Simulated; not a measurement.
# Single-point calculation, with input and output: W (part 1 of 2)

The run: single-point calculation of W (22 atoms in the cell). Method and program: DFT, PBEsol, plane waves, PAW, no spin polarisation.

The structure derives from an entry of the Crystallography Open Database. Figures and captions count atoms from 1; the log counts them from 0 in places.

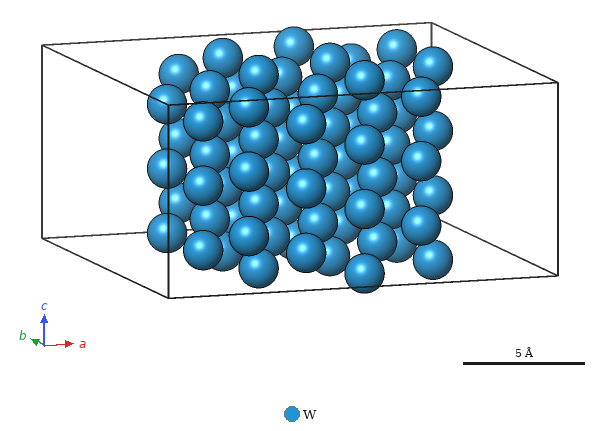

Fig. 1: The structure (spheres-only view of the 3 repeat of the cell, with the vacuum cut short, seen slightly off an axis). An atom can appear more than once, as a periodic image.

Input file
```yaml
crystal:
  lattice:
    - [19.4, 0.0, 0.0]
    - [0.0, 18.3, 0.0]
    - [0.0, 0.0, 2.7028568406]
  atoms:
    - { symbol: W, position: [0.3660970685, 0.3772413527, 0.0127708845] }
    - { symbol: W, position: [0.3053829385, 0.2594759854, 0.6624423899] }
    - { symbol: W, position: [0.3660970685, 0.6227586473, 0.0127708845] }
    - { symbol: W, position: [0.2961206505, 0.5, 0.6705380896] }
    - { symbol: W, position: [0.3053829385, 0.7405240146, 0.6624423899] }
    - { symbol: W, position: [0.5660184951, 0.2573331067, -0.0189463865] }
    - { symbol: W, position: [0.5678919605, 0.5, -0.0108315972] }
    - { symbol: W, position: [0.5, 0.3772176154, 0.6666666667] }
    - { symbol: W, position: [0.5660184951, 0.7426668933, 0.9810536135] }
    - { symbol: W, position: [0.5, 0.6227823846, 0.6666666667] }
    - { symbol: W, position: [0.7595750503, 0.3762019466, 0.9891531397] }
    - { symbol: W, position: [0.6946170615, 0.2594759854, 0.6708909434] }
    - { symbol: W, position: [0.7595750503, 0.6237980534, 0.9891531397] }
    - { symbol: W, position: [0.7038793495, 0.5, 0.6627952437] }
    - { symbol: W, position: [0.6946170615, 0.7405240146, 0.6708909434] }
    - { symbol: W, position: [0.2404249497, 0.3762019466, 0.3441801936] }
    - { symbol: W, position: [0.2404249497, 0.6237980534, 0.3441801936] }
    - { symbol: W, position: [0.4339815049, 0.2573331067, 0.3522797198] }
    - { symbol: W, position: [0.4321080395, 0.5, 0.3441649306] }
    - { symbol: W, position: [0.4339815049, 0.7426668933, 0.3522797198] }
    - { symbol: W, position: [0.6339029315, 0.3772413527, 0.3205624489] }
    - { symbol: W, position: [0.6339029315, 0.6227586473, 0.3205624489] }
basis:
  ecutwfc: 420
kpoints:
  mp_grid: { grid: [1, 1, 19], shift: [0.0, 0.0, 0.5] }
hamiltonian:
  xc: pbesol
scf:
  occupations: { method: gaussian, width: 0.05 }
output:
  forces: true
  eigenvalues: true
  stress: true
```

Run as:
```bash
dft run input.yaml --threads 4 --pin off --max-ram 11264MiB --backend cpu --events-out ev --progress --plain --runs-dir out
```

The program's output
```
Engine: dft, aarch64-unknown-linux-gnu
Pseudopotentials: kind: paw
Pseudopotential: W, paw, valence charge 14, recommended cutoff 420 eV (normal), W.paw
Functional definition: PBEsol
  exchange = pbesol_x
  correlation = pbesol_c
Crystal: 22 atoms, lattice volume = 959.568 Å³
Basis set: ecut = 420 eV, 18877 PW (Γ), exchange–correlation on 270×250×40 points (8 copies of the dense FFT grid, shifted against one another)
Bands: 185, of which v1, the nominal top of the filled ones, is band 154 counted from 1 (153 counted from 0)
Symmetry: 4 space group operations
Space group: P2/m (ITA 10), of the structure as read, at distance tolerance 9.9e-5 Å
k-points: 10 of 19
Non-local potential: W, projectors of the file, l = 0: 3, l = 1: 2, l = 2: 2, l = 3: 1
PAW form: soft (Blöchl's): semilocal exchange-correlation on the pseudo side does not see the compensation charge
PAW frozen core: W, regenerated for the run's functional, and the local potential with it (the file was generated under x = pbe(κ = 0.804, μ = 0.2195149727645171), c = pbe(β = 0.06672455060314922))
PAW one-centre angular grid: W, 590 points (default); XC on 64 Gauss nodes
Initial density: superposition of atomic densities (neutral atoms: chi_scale 0, normalization atom), corrected by the library's trained network
Initial wavefunctions: pseudopotential atomic-orbital guess
Functional: x = pbesol(κ = 0.804, μ = 0.12345679012345678), c = pbesol(β = 0.046)
SCF iter   1: F=—  HF=-225617.892961 eV  |F-HF|=—  |Δ(HF+E_count)|=         —  Δρ=7.59e-3  dr2=6.96e0  ethr=1.77e-3  ⟨swp⟩=9.9  Hψ=9072  notcnv=0  defer=17
preconditioner: auto → LDOS  [metal: Δε(μ)=0.006 eV  Ē_g=4.447 eV  σ=0.050 eV  W_gap=0.07  n_scr=140 (ndim 8)  ℏωp=13.8 eV  f_vac=0.531  D(μ)=23.54/eV (n_scr^D=124)  β→1.0]
SCF iter   2: F=—  HF=-225617.679650 eV  |F-HF|=—  |Δ(HF+E_count)|=   2.13e-1  Δρ=3.32e-3  dr2=3.63e-1  ethr=1.77e-3  ⟨swp⟩=2.2  Hψ=2202  notcnv=0  defer=205
SCF iter   3: F=—  HF=-225617.650336 eV  |F-HF|=—  |Δ(HF+E_count)|=   2.93e-2  Δρ=8.70e-4  dr2=6.46e-2  ethr=1.18e-4  ⟨swp⟩=2.3  Hψ=2373  notcnv=0  defer=227
SCF iter   4: F=—  HF=-225617.647357 eV  |F-HF|=—  |Δ(HF+E_count)|=   2.98e-3  Δρ=2.78e-4  dr2=2.90e-3  ethr=2.10e-5  ⟨swp⟩=2.8  Hψ=2295  notcnv=0  defer=227
SCF iter   5: F=—  HF=-225617.647002 eV  |F-HF|=—  |Δ(HF+E_count)|=   3.56e-4  Δρ=9.43e-5  dr2=3.27e-4  ethr=9.41e-7  ⟨swp⟩=3.0  Hψ=2801  notcnv=0  defer=227
SCF iter   6: F=—  HF=-225617.647021 eV  |F-HF|=—  |Δ(HF+E_count)|=   1.89e-5  Δρ=4.02e-5  dr2=6.64e-5  ethr=1.06e-7  ⟨swp⟩=2.9  Hψ=2550  notcnv=0  defer=227
SCF iter   7: F=—  HF=-225617.646241 eV  |F-HF|=—  |Δ(HF+E_count)|=   7.79e-4  Δρ=1.68e-5  dr2=1.08e-5  ethr=2.15e-8  ⟨swp⟩=2.1  Hψ=2556  notcnv=0  defer=227
SCF iter   8: F=—  HF=-225617.646243 eV  |F-HF|=—  |Δ(HF+E_count)|=   1.99e-6  Δρ=6.69e-6  dr2=1.93e-6  ethr=3.50e-9  ⟨swp⟩=2.5  Hψ=2308  notcnv=0  defer=227
SCF iter   9: F=—  HF=-225617.646243 eV  |F-HF|=—  |Δ(HF+E_count)|=   1.92e-8  Δρ=2.56e-6  dr2=1.41e-7  ethr=6.28e-10  ⟨swp⟩=2.7  Hψ=2415  notcnv=0  defer=227
SCF iter  10: F=-225617.646243 eV  HF=-225617.646243 eV  |F-HF|=3.13e-8  |Δ(HF+E_count)|=   2.35e-8  Δρ=9.81e-7  dr2=4.53e-8  ethr=3.25e-11  ⟨swp⟩=16.2  Hψ=8987  notcnv=0
SCF 1 converged in 10 iterations: F = -225617.646243 eV  dr2 = 4.53e-8
  greatest PAW one-centre occupation: 1.000 electrons in one spin orbital (limit 2), on the W atom at site 13 (counted from 0), in its partial waves of l = 0
```

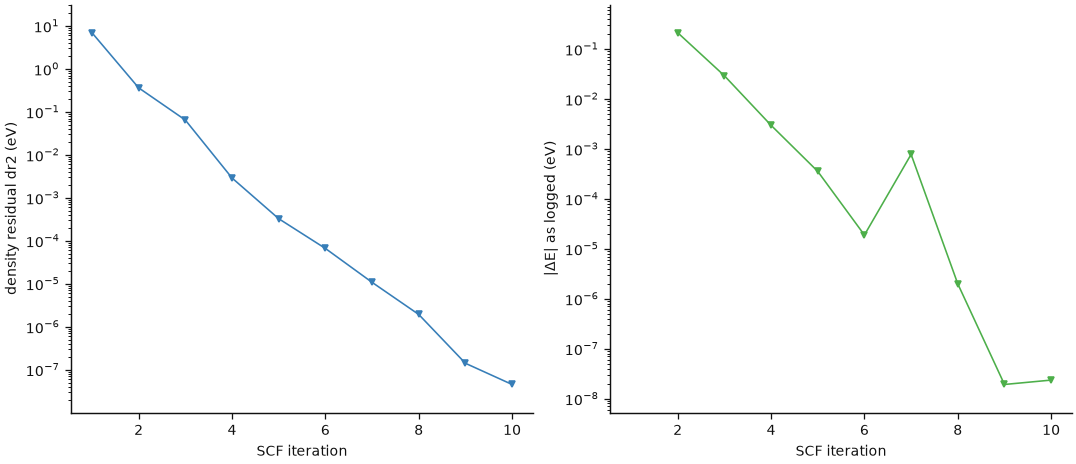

Fig. 2: Convergence of the self-consistent field: density residual dr2 and size of the energy change against the SCF iteration. The residual falls at every step.

```
SCF converged after 10 iterations
Free energy (F): -225617.646243 eV
Harris-Foulkes:  -225617.646243 eV  (|F-HF|=3.13e-8)
Internal energy: -225617.617131 eV  (E = F + TS)
E sigma→0 (E₀):  -225617.631687 eV
Entropy (-TS):   -0.029112 eV (-1.323 meV/atom)
Fermi energy:    5.370384 eV
--- Per-component energies (eV) ---
  E_band       = -7023.018131
  E_kinetic    = 9869.362520
  E_local      = -224733.524408  (includes V_loc(G=0)·N_el)
  E_nonlocal   = 98.238349
  E_hartree    = 107875.797637
  E_xc         = -5802.954620
  E_vxc        = -5208.756683  (∫ρ·V_xc dr)
  E_paw        = -185597.497383  (= ΣΔE_a)
  E_vpaw       = -2799.952959  (= ΣTr[D̂ρ^β])
  E_aug_tail   = -0.001360  (compensation charges beyond the density's cutoff)
  E_ewald      = 72668.082706
  E_core_change = 4.879428  (= ΣΔE_core)
  E_smearing   = -0.029112  (= −TS)
  E_closure    = 0.000000  (closes the sum)
  Σ components = -225617.646243   (vs F -225617.646243, Δ=0.00e0)
--- Forces (eV/Å), atoms counted from 1 ---
  atom   1  W     -0.08312060    -0.04393559     0.00350920
  atom   2  W      0.28167137     0.49473612    -0.07293968
  atom   3  W     -0.08312060     0.04393559     0.00350920
  atom   4  W      0.15308349     0.00000000    -0.04225670
  atom   5  W      0.28167137    -0.49473612    -0.07293968
  atom   6  W      0.07188752     0.41419436    -0.03445464
  atom   7  W      0.00363959    -0.00000000     0.00124696
  atom   8  W      0.00000000    -0.06063088     0.00000000
  atom   9  W      0.07188752    -0.41419436    -0.03445464
  atom  10  W      0.00000000     0.06063088    -0.00000000
  atom  11  W     -0.55458470     0.00409101    -0.03439701
  atom  12  W     -0.28167137     0.49473612     0.07293968
  atom  13  W     -0.55458470    -0.00409101    -0.03439701
  atom  14  W     -0.15308349    -0.00000000     0.04225670
  atom  15  W     -0.28167137    -0.49473612     0.07293968
  atom  16  W      0.55458470     0.00409101     0.03439701
  atom  17  W      0.55458470    -0.00409101     0.03439701
  atom  18  W     -0.07188752     0.41419436     0.03445464
  atom  19  W     -0.00363959     0.00000000    -0.00124696
  atom  20  W     -0.07188752    -0.41419436     0.03445464
  atom  21  W      0.08312060    -0.04393559    -0.00350920
  atom  22  W      0.08312060     0.04393559    -0.00350920
  max |Σ_I F_I| component: 1.73e-16 eV/Å
--- Stress (GPa, compression-positive) ---
       -2.567654      -0.000000       0.089883
       -0.000000      -2.575522       0.000000
        0.089883       0.000000      -3.427409
  P = ⅓ Tr σ = -2.8569 GPa (-28.569 kbar)
--- Band table (eV; the first three rows and the last of 10) ---
  k-point 0: bands = ["-68.7206", "-68.7110", "-68.7081", "-68.7021", "-68.6336", "-68.6274", "-68.5562", "-68.5375", "-68.5097", "-68.5076", "-68.4837", "-68.4835", "-68.4602", "-68.4600", "-68.3942", "-68.3930", "-68.3925", "-68.3911", "-68.3274", "-68.3272", "-68.3205", "-68.3203", "-33.6003", "-33.5354", "-33.5131", "-33.4772", "-33.4496", "-33.4463", "-33.3970", "-33.3692", "-33.3482", "-33.3419", "-33.1568", "-33.1356", "-33.1187", "-33.0611", "-33.0486", "-32.9601", "-32.9570", "-32.9527",
      "-32.8694", "-32.8541", "-32.7676", "-32.7513", "-32.7381", "-32.7060", "-32.6983", "-32.6714", "-32.6428", "-32.6121", "-32.6108", "-32.5850", "-32.5707", "-32.5497", "-32.5354", "-32.5353", "-32.5210", "-32.4965", "-32.4361", "-32.4175", "-32.4069", "-32.3652", "-32.3605", "-32.3518", "-32.3404", "-32.3218", "-32.3093", "-32.3066", "-32.2976", "-32.2821", "-32.2491", "-32.2030", "-32.1836", "-32.1819", "-32.1733", "-32.1731", "-32.1622", "-32.1509", "-32.1042", "-32.1025",
      "-32.0425", "-32.0412", "-32.0288", "-32.0284", "-31.9934", "-31.9923", "-31.9887", "-31.9872", "-3.5985", "-2.6479", "-2.6448", "-1.8134", "-1.3778", "-1.2138", "-0.9521", "-0.6555", "-0.5721", "-0.5570", "-0.4127", "-0.1847", "-0.1663", "-0.1389", "0.0030", "0.1068", "0.2160", "0.2686", "0.5128", "0.8246", "0.9504", "1.0961", "1.8124", "1.9240", "1.9817", "2.1940", "2.2138", "2.2992", "2.3088", "2.3189", "2.3560", "2.4806",
      "2.5291", "2.5741", "2.6422", "2.8292", "2.9317", "2.9518", "3.0179", "3.0798", "3.1586", "3.1671", "3.2729", "3.3141", "3.3373", "3.3429", "3.5703", "3.6384", "3.7594", "3.7694", "3.7975", "3.9277", "3.9282", "3.9721", "3.9883", "4.0769", "4.1800", "4.3544", "4.4206", "4.4783", "4.7270", "4.7843", "4.8187", "5.1341", "5.1916", "5.3429", "5.4177", "5.5002", "5.5551", "5.6928", "5.6999", "6.0564",
      "6.1213", "6.1949", "6.2346", "6.3354", "6.7153", "6.7571", "6.7952", "6.8781", "6.9753", "6.9997", "7.0937", "7.1466", "7.2145", "7.2232", "7.2311", "7.2977", "7.3301", "7.4176", "7.4522", "7.4728", "7.4983", "7.5713", "7.5893", "7.6884", "7.6938"]
```

The run behind this (22 atoms in its input) needed 59 s on 4 threads of Arm Neoverse V2, with a peak memory of 4.1 GiB. The host was shared with other jobs. The program was a development build.
